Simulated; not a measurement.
**OF2 (singlet): one geometry, many settings**

What do other methods and options give for OF2 (singlet) at this geometry, and how long do they take?

Computed with an electronic-structure code, Gaussian basis. Level: the settings change from run to run.

15 further runs of the same task are left out: 4 that didn't finish, 11 set aside as unsound or not needed.

## Step 1: What is computed

The geometry is a PBE0/def2-TZVP stationary point (not a proven minimum).

3 atoms, charge 0, spin multiplicity 1.

Atoms are counted from 1 here; the program's logs count them from 0.

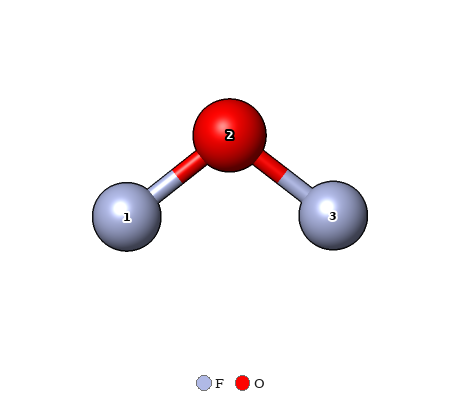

The geometry (fluorine light blue, oxygen red); atoms are numbered from 1 in the order of the file.

As a file:

```xyz
3

F     0.0000   -0.2521    1.0873
O     0.0000    0.5988    0.0000
F     0.0000   -0.2521   -1.0873
```

## Step 2: BCCD on RHF/STO-3G

Input file in.yaml:

```yaml
crystal:
  periodic: [false, false, false]
  atoms:
    - {symbol: F, position_ang: [0.000000, -0.252138, 1.087310]}
    - {symbol: O, position_ang: [0.000000, 0.598800, 0.000000]}
    - {symbol: F, position_ang: [0.000000, -0.252138, -1.087310]}
basis:
  gaussian: {orbitals: STO-3G}
magnetization: {spin_polarized: false}
correlation: {method: bccd, electrons: valence, diis_vectors: 1}
accuracy: high
scf: {lower_state_search: light}
output: {forces: true}
```

The run is started by

```console
$ dft run in.yaml --threads 1 --pin off --events-out ev --progress --plain --max-ram 2393MiB
```

Standard output:

```text
Functional definition: HF
  name "HF"
  cite "Fock, Z. Phys. 61, 126 (1930) doi:10.1007/BF01340294"
  parent pbe
  exchange = exact_x
  correlation = 0
250 factors; integrals over basis functions are off by at most 4.6e-8 eV
mean field evaluation 1: about -7339.5425 eV, gradient 2.1e1 eV
mean field evaluation 2: about -7339.7344 eV, gradient 2.2e1 eV
mean field evaluation 4: about -7341.5119 eV, gradient 1.2e0 eV
mean field evaluation 8: about -7341.5204 eV, gradient 2.0e-4 eV
mean field evaluation 16: about -7341.3031 eV, gradient 1.8e-1 eV
mean field -7341.52039242 eV, -269.7958981603 hartree, gradient 7.0e-9 eV, S^2 0.000000; 0 other end points of the search recorded, 0 dependent functions left out
3 core orbitals not correlated: weight in the atoms' cores, before any rotation towards them, 1.000 or more for the frozen orbitals, at most 0.000 for the correlated occupied ones
reference -7341.52039242 eV, -269.7958981603 hartree; 10, 10 occupied and 2, 2 virtual orbitals, 250 factors
second order -2.34909200 eV of doubles, -0.00000000 eV of singles
cycle   1  -2.95661688 eV  change   -6.1e-1 eV  update   6.8e-2
cycle   2  -3.29476757 eV  change   -3.4e-1 eV  update   2.9e-2
cycle   3  -3.31336934 eV  change   -1.9e-2 eV  update   7.5e-3
cycle   4  -3.31551167 eV  change   -2.1e-3 eV  update   3.3e-3
cycle   5  -3.31532074 eV  change    1.9e-4 eV  update   1.9e-3
cycle   6  -3.31704608 eV  change   -1.7e-3 eV  update   1.1e-3
cycle   7  -3.31724167 eV  change   -2.0e-4 eV  update   5.9e-4
cycle   8  -3.31771078 eV  change   -4.7e-4 eV  update   3.0e-4
cycle   9  -3.31773985 eV  change   -2.9e-5 eV  update   1.9e-4
cycle  10  -3.31789964 eV  change   -1.6e-4 eV  update   1.2e-4
cycle  11  -3.31792333 eV  change   -2.4e-5 eV  update   7.3e-5
cycle  12  -3.31797184 eV  change   -4.9e-5 eV  update   3.8e-5
cycle  13  -3.31796547 eV  change    6.4e-6 eV  update   2.3e-5
cycle  14  -3.31797853 eV  change   -1.3e-5 eV  update   1.6e-5
cycle  15  -3.31797927 eV  change   -7.3e-7 eV  update   1.0e-5
cycle  16  -3.31798611 eV  change   -6.8e-6 eV  update   5.8e-6
cycle  17  -3.31798467 eV  change    1.4e-6 eV  update   3.2e-6
cycle  18  -3.31798637 eV  change   -1.7e-6 eV  update   2.1e-6
cycle  19  -3.31798643 eV  change   -6.1e-8 eV  update   1.4e-6
cycle  20  -3.31798745 eV  change   -1.0e-6 eV  update   8.8e-7
cycle  21  -3.31798712 eV  change    3.4e-7 eV  update   4.7e-7
cycle  22  -3.31798736 eV  change   -2.5e-7 eV  update   2.8e-7
cycle  23  -3.31798739 eV  change   -2.4e-8 eV  update   1.9e-7
cycle  24  -3.31798753 eV  change   -1.5e-7 eV  update   1.3e-7
cycle  25  -3.31798752 eV  change    1.3e-8 eV  update   7.6e-8
cycle  26  -3.31798763 eV  change   -1.1e-7 eV  update   4.4e-8
cycle  27  -3.31798756 eV  change    7.2e-8 eV  update   3.5e-8
cycle  28  -3.31798756 eV  change   -5.7e-9 eV  update   2.6e-8
cycle  29  -3.31798741 eV  change    1.5e-7 eV  update   7.6e-8
cycle  30  -3.31798738 eV  change    2.7e-8 eV  update   3.2e-8
cycle  31  -3.31798738 eV  change   -3.5e-9 eV  update   1.2e-8
cycle  32  -3.31798740 eV  change   -1.2e-8 eV  update   5.2e-9
cycle  33  -3.31798740 eV  change   -2.1e-9 eV  update   2.5e-9
cycle  34  -3.31798740 eV  change   -2.7e-9 eV  update   1.4e-9
cycle  35  -3.31798740 eV  change  -5.8e-10 eV  update  8.0e-10
the calculation of the forces begins
Total energy: -7344.83837982 eV, -269.9178319483 hartree
Atom 0 at     0.000000    -0.252138     1.087310 Å, force    -0.000000    -1.591568     1.623530 eV/Å
Atom 1 at     0.000000     0.598800     0.000000 Å, force     0.000000     3.183135     0.000000 eV/Å
Atom 2 at     0.000000    -0.252138    -1.087310 Å, force     0.000000    -1.591568    -1.623530 eV/Å
Dipole moment:     0.000000    -0.049975    -0.000000 e Å
```

It took 2.1 s on 1 thread of Intel Xeon at 2.50GHz, shared host.

From the report: correlation -3.3180 eV; largest double amplitude 0.10.

## Step 3: MP2 on RHF/cc-pVDZ

Input file in.yaml:

```yaml
crystal:
  periodic: [false, false, false]
  atoms:
    - {symbol: F, position_ang: [0.000000, -0.252138, 1.087310]}
    - {symbol: O, position_ang: [0.000000, 0.598800, 0.000000]}
    - {symbol: F, position_ang: [0.000000, -0.252138, -1.087310]}
basis:
  gaussian: {orbitals: cc-pVDZ}
magnetization: {spin_polarized: false}
correlation: {method: mp2, electrons: outside_noble_gas}
output: {forces: true}
```

The command is unchanged.

Standard output:

```text
Functional definition: HF
  name "HF"
  cite "Fock, Z. Phys. 61, 126 (1930) doi:10.1007/BF01340294"
  parent pbe
  exchange = exact_x
  correlation = 0
397 factors; integrals over basis functions are off by at most 2.8e-4 eV
mean field evaluation 1: about -7439.2870 eV, gradient 3.5e1 eV
mean field evaluation 2: about -7439.2930 eV, gradient 3.5e1 eV
mean field evaluation 4: about -7441.3691 eV, gradient 3.5e0 eV
mean field evaluation 8: about -7441.4129 eV, gradient 1.2e-1 eV
mean field -7441.41300560 eV, -273.4668839848 hartree, gradient 2.8e-6 eV, S^2 0.000000; 0 other end points of the search recorded, 0 dependent functions left out
3 core orbitals not correlated: weight in the atoms' cores, before any rotation towards them, 1.000 or more for the frozen orbitals, at most 0.000 for the correlated occupied ones
reference -7441.41300560 eV, -273.4668839848 hartree; 10, 10 occupied and 29, 29 virtual orbitals, 397 factors
second order -15.69029899 eV of doubles, -0.00000000 eV of singles
the calculation of the forces begins
Total energy: -7457.10330459 eV, -274.0434918375 hartree
Atom 0 at     0.000000    -0.252138     1.087310 Å, force     0.000000    -0.800731     1.000980 eV/Å
Atom 1 at     0.000000     0.598800     0.000000 Å, force    -0.000000     1.601463     0.000000 eV/Å
Atom 2 at     0.000000    -0.252138    -1.087310 Å, force    -0.000000    -0.800731    -1.000980 eV/Å
Dipole moment:    -0.000000     0.052651    -0.000000 e Å
```

Wall time 2.1 s (1 thread of Intel Xeon at 2.50GHz, shared host).

## Step 4: CCSD(T)/cc-pVDZ

in.yaml: that of step 3 with these lines changed.

```diff
@@ -9,3 +9,4 @@
 magnetization: {spin_polarized: false}
-correlation: {method: mp2, electrons: outside_noble_gas}
+hamiltonian: {xc: {name: r2SCAN}}
+correlation: {method: ccsd_t, electrons: outside_noble_gas, diis_vectors: 2}
 output: {forces: true}
```

Launched as before.

Standard output:

```text
Functional definition: r2SCAN
  name "r2SCAN"
  cite "Furness, Kaplan, Ning, Perdew & Sun, J. Phys. Chem. Lett. 11, 8208 (2020) doi:10.1021/acs.jpclett.0c02405"
  cite "Furness, Kaplan, Ning, Perdew & Sun, J. Phys. Chem. Lett. 11, 9248 (2020) doi:10.1021/acs.jpclett.0c03077"
  parent r2scan
  parameter k0 = 0.174
  parameter k1 = 0.065
  parameter a1 = 4.9479
  exchange = r2scan_x(k0 = k0, k1 = k1, a1 = a1)
  correlation = r2scan_c
397 factors; integrals over basis functions are off by at most 2.8e-4 eV
mean field evaluation 1: about -7470.4471 eV, gradient 2.3e1 eV
mean field evaluation 2: about -7470.4442 eV, gradient 2.3e1 eV
mean field evaluation 4: about -7470.8616 eV, gradient 1.2e1 eV
mean field evaluation 8: about -7471.1226 eV, gradient 1.5e-2 eV
mean field evaluation 16: about -7471.1226 eV, gradient 2.6e-6 eV
mean field -7471.12259406 eV, -274.5586912228 hartree, gradient 2.6e-6 eV, S^2 0.000000; 0 other end points of the search recorded, 0 dependent functions left out
3 core orbitals not correlated: weight in the atoms' cores, before any rotation towards them, 1.000 or more for the frozen orbitals, at most 0.000 for the correlated occupied ones
reference -7440.68825771 eV, -273.4402499913 hartree; 10, 10 occupied and 29, 29 virtual orbitals, 397 factors
second order -16.64883428 eV of doubles, -0.53953083 eV of singles
cycle   1  -15.86824398 eV  change     1.3e0 eV  update   1.2e-1
cycle   2  -16.41685970 eV  change   -5.5e-1 eV  update   6.1e-2
cycle   3  -16.59559687 eV  change   -1.8e-1 eV  update   1.3e-2
cycle   4  -16.58745619 eV  change    8.1e-3 eV  update   6.8e-3
cycle   5  -16.61952970 eV  change   -3.2e-2 eV  update   3.0e-3
cycle   6  -16.61352549 eV  change    6.0e-3 eV  update   1.3e-3
cycle   7  -16.61416299 eV  change   -6.4e-4 eV  update   7.4e-4
cycle   8  -16.61294473 eV  change    1.2e-3 eV  update   2.6e-4
cycle   9  -16.61266391 eV  change    2.8e-4 eV  update   1.4e-4
cycle  10  -16.61252093 eV  change    1.4e-4 eV  update   6.1e-5
cycle  11  -16.61240511 eV  change    1.2e-4 eV  update   2.8e-5
cycle  12  -16.61239975 eV  change    5.4e-6 eV  update   1.1e-5
perturbative correction -0.47608210 eV, -0.0174956946 hartree
the calculation of the forces begins
Total energy: -7457.77673956 eV, -274.0682401163 hartree
Atom 0 at     0.000000    -0.252138     1.087310 Å, force     0.000000    -1.017626     1.316556 eV/Å
Atom 1 at     0.000000     0.598800     0.000000 Å, force    -0.000000     2.035251    -0.000000 eV/Å
Atom 2 at     0.000000    -0.252138    -1.087310 Å, force     0.000000    -1.017625    -1.316556 eV/Å
Dipole moment:     0.000000     0.052853    -0.000000 e Å
```

It took 9 s on 1 thread of Intel Xeon at 2.50GHz, shared host.

From the report: correlation -17.0885 eV; T1 0.013; largest double amplitude 0.07. The orbitals are Kohn-Sham ones, so correlation energy and T1 don't compare with those on Hartree-Fock orbitals.

## Step 5: CISD/cc-pVDZ

Input file in.yaml:

```yaml
crystal:
  periodic: [false, false, false]
  atoms:
    - {symbol: F, position_ang: [0.000000, -0.252138, 1.087310]}
    - {symbol: O, position_ang: [0.000000, 0.598800, 0.000000]}
    - {symbol: F, position_ang: [0.000000, -0.252138, -1.087310]}
basis:
  gaussian: {orbitals: cc-pVDZ, point_charges: [{charge: 1.00, position_ang: [4.886, -0.122, 0.756]}]}
hamiltonian: {pseudopotentials: {relativity: none}}
correlation: {active_space: {ras: {orbitals: [10, 0, 29], electrons: 20, max_holes: 2, max_particles: 2}, fixed_orbitals: true}}
accuracy: high
```

Same command.

Standard output:

```text
Functional definition: HF
  name "HF"
  cite "Fock, Z. Phys. 61, 126 (1930) doi:10.1007/BF01340294"
  parent pbe
  exchange = exact_x
  correlation = 0
820 factors; integrals over basis functions are off by at most 2.4e-9 eV
mean field evaluation 1: about -7439.2970 eV, gradient 3.5e1 eV
mean field evaluation 2: about -7439.3031 eV, gradient 3.5e1 eV
mean field evaluation 4: about -7441.3748 eV, gradient 3.5e0 eV
mean field evaluation 8: about -7441.4191 eV, gradient 1.2e-1 eV
mean field -7441.41921674 eV, -273.4671122400 hartree, gradient 1.3e-8 eV, S^2 0.000000; 0 other end points of the search recorded, 0 dependent functions left out
reference -7441.41921674 eV, -273.4671122400 hartree; 13, 13 occupied and 29, 29 virtual orbitals, 820 factors
state -7455.81808149 eV, -273.9962607596 hartree
Total energy: -7455.81808149 eV, -273.9962607596 hartree
```

Run time: 11 s. Hardware: 1 thread of Intel Xeon at 2.50GHz, shared host.

From the report: 121,221 determinants.

(Part 1 of 2 ends here.)
